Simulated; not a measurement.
# Ta: the cost of one run

Program: an electronic-structure code. Level of theory: DFT r2SCAN, scalar-relativistic, plane waves, PAW. These are calculated values, not measurements.

This is Ta in the fcc structure; at room conditions it is bcc.

2 further runs of the same task are left out: 2 set aside as unsound or not needed.

## 1. The structure to begin with

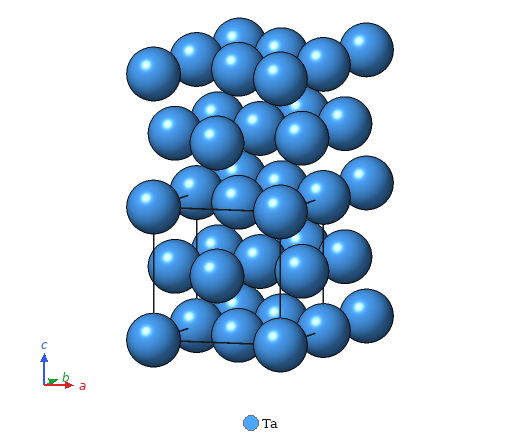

The starting structure, seen slightly off an axis (tantalum blue). 1×2×2 cells are drawn. Atoms on the faces are drawn again on the opposite ones. The cell drawn here is the conventional one.

As a file:

```cif
data_structure
_symmetry_space_group_name_H-M 'P 1'
_symmetry_Int_Tables_number 1
_cell_length_a 2.9754
_cell_length_b 2.9754
_cell_length_c 4.2079
_cell_angle_alpha 90.000
_cell_angle_beta 90.000
_cell_angle_gamma 90.000
_cell_volume 37.25
loop_
_atom_site_label
_atom_site_type_symbol
_atom_site_fract_x
_atom_site_fract_y
_atom_site_fract_z
_atom_site_occupancy
Ta1 Ta 0.50000 0.50000 0.50000 1
Ta2 Ta 0.00000 0.00000 0.00000 1
```

It is built from the cell relaxed beforehand with the same method (18.63 Å³/atom).

## 2. Zero of the scan

input.yaml

```yaml
crystal:
  lattice:
    - [0.0, -2.1039285555, -2.1039285555]
    - [0.0, 2.1039285555, -2.1039285555]
    - [4.2078571111, 0.0, 0.0]
  atoms:
    - { symbol: Ta, position: [0.5, 0.5, 0.5] }
    - { symbol: Ta, position: [0.0, 0.0, 0.0] }
basis:
  ecutwfc: 500
kpoints:
  mp_grid: { grid: [12, 12, 8] }
hamiltonian:
  xc: r2scan
scf:
  occupations: { method: gaussian, width: 0.15 }
output:
  forces: true
  stress: true
  eigenvalues: true
  write_density: true
  write_potential: true
  elf: true
  volumetric_format: npy
```

Launch:

```bash
$ dft run input.yaml --threads 1 --pin off --max-ram 2560MiB --backend cpu --events-out ev --progress --plain --runs-dir out
```

What time and memory should one allow on 1 thread of Intel Xeon at 2.50GHz (Skylake/Cascade Lake), shared host?

About 24 s, with a peak of 0.46 GiB.
